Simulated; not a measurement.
# CdS: electron bands by LDA and r²SCAN

Greenockite (CdS) in the hexagonal space group P6₃mc, with a = 4.150 Å and c = 6.737 Å. The same cell and path were run with LDA and r²SCAN. Each set has its zero at its own valence-band top.

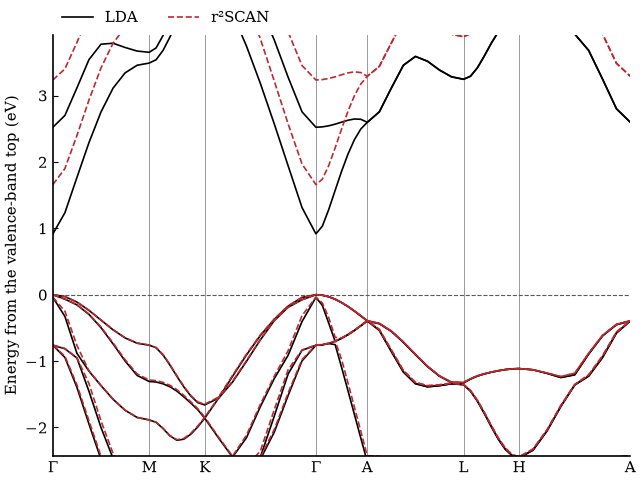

| functional | gap on the path (eV) | smallest vertical gap (eV) | valence top | conduction bottom |
| --- | --- | --- | --- | --- |
| LDA | 0.92 | 0.92 | Γ | Γ |
| r²SCAN | 1.66 | 1.66 | Γ | Γ |

r²SCAN gives the widest gap on this path, 1.66 eV, and LDA the narrowest, 0.92 eV: 0.74 eV apart. Both band edges stay at the same points. Spin–orbit coupling isn't included.

Values given without a source come from calculations.

Measured cost of the runs behind these results (SCF, dense-mesh levels and bands, from a saved state, CdS, 4 atoms, k-mesh 9×9×4), all on 4 threads of Arm Neoverse N1, shared host:

| level | cutoff | dense mesh | wall time |
| --- | --- | --- | --- |
| LDA | 420 eV | 18×18×10 | 47 s |
| r2SCAN | 500 eV | 18×18×8 | 63 s |

Each time is that of one step. Some steps read the files of earlier runs, which need not all be listed here.
